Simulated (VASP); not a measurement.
# Neighbours in HfB₂, shell by shell

HfB₂ in the hexagonal space group P6/mmm, with a = 3.144 Å and c = 3.486 Å. The picture shows the structure after relaxing cell and atoms with PBE in VASP.

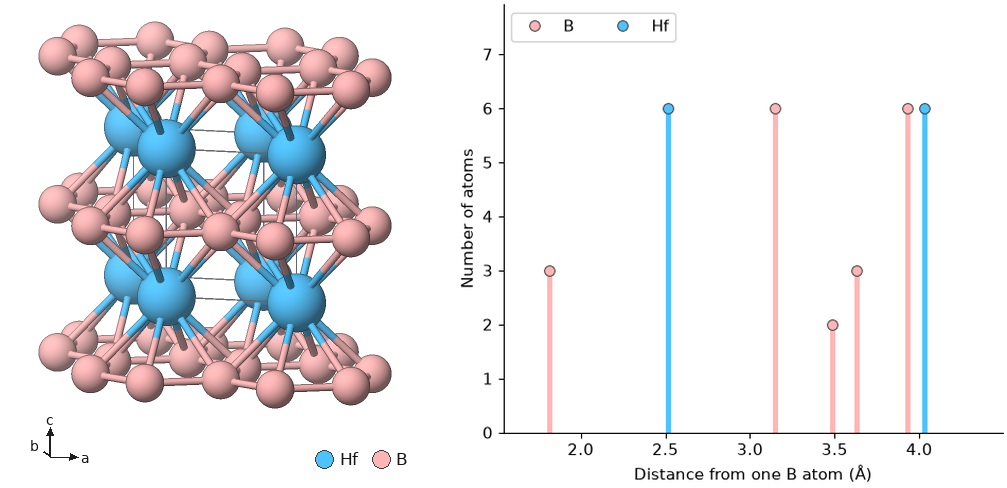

Counting outward from one B, the atoms come in shells: 3 B at 1.82 Å, 6 Hf at 2.52 Å, 6 B at 3.14 Å and 2 B at 3.49 Å. A pair distribution function has its peaks at these distances, each broadened by the atoms' motion. The nearest atoms are B themselves.

| distance (Å) | element | atoms |
| --- | --- | --- |
| 1.815 | B | 3 |
| 2.517 | Hf | 6 |
| 3.144 | B | 6 |
| 3.486 | B | 2 |
| 3.631 | B | 3 |
| 3.930 | B | 6 |
| 4.027 | Hf | 6 |

The run (VASP, cell relaxation, PBE, HfB2, 3 atoms, k-mesh 7×7×6, cutoff 420 eV) took 5.8 s on 4 MPI ranks of Intel Xeon 6975P-C (Granite Rapids), shared host.
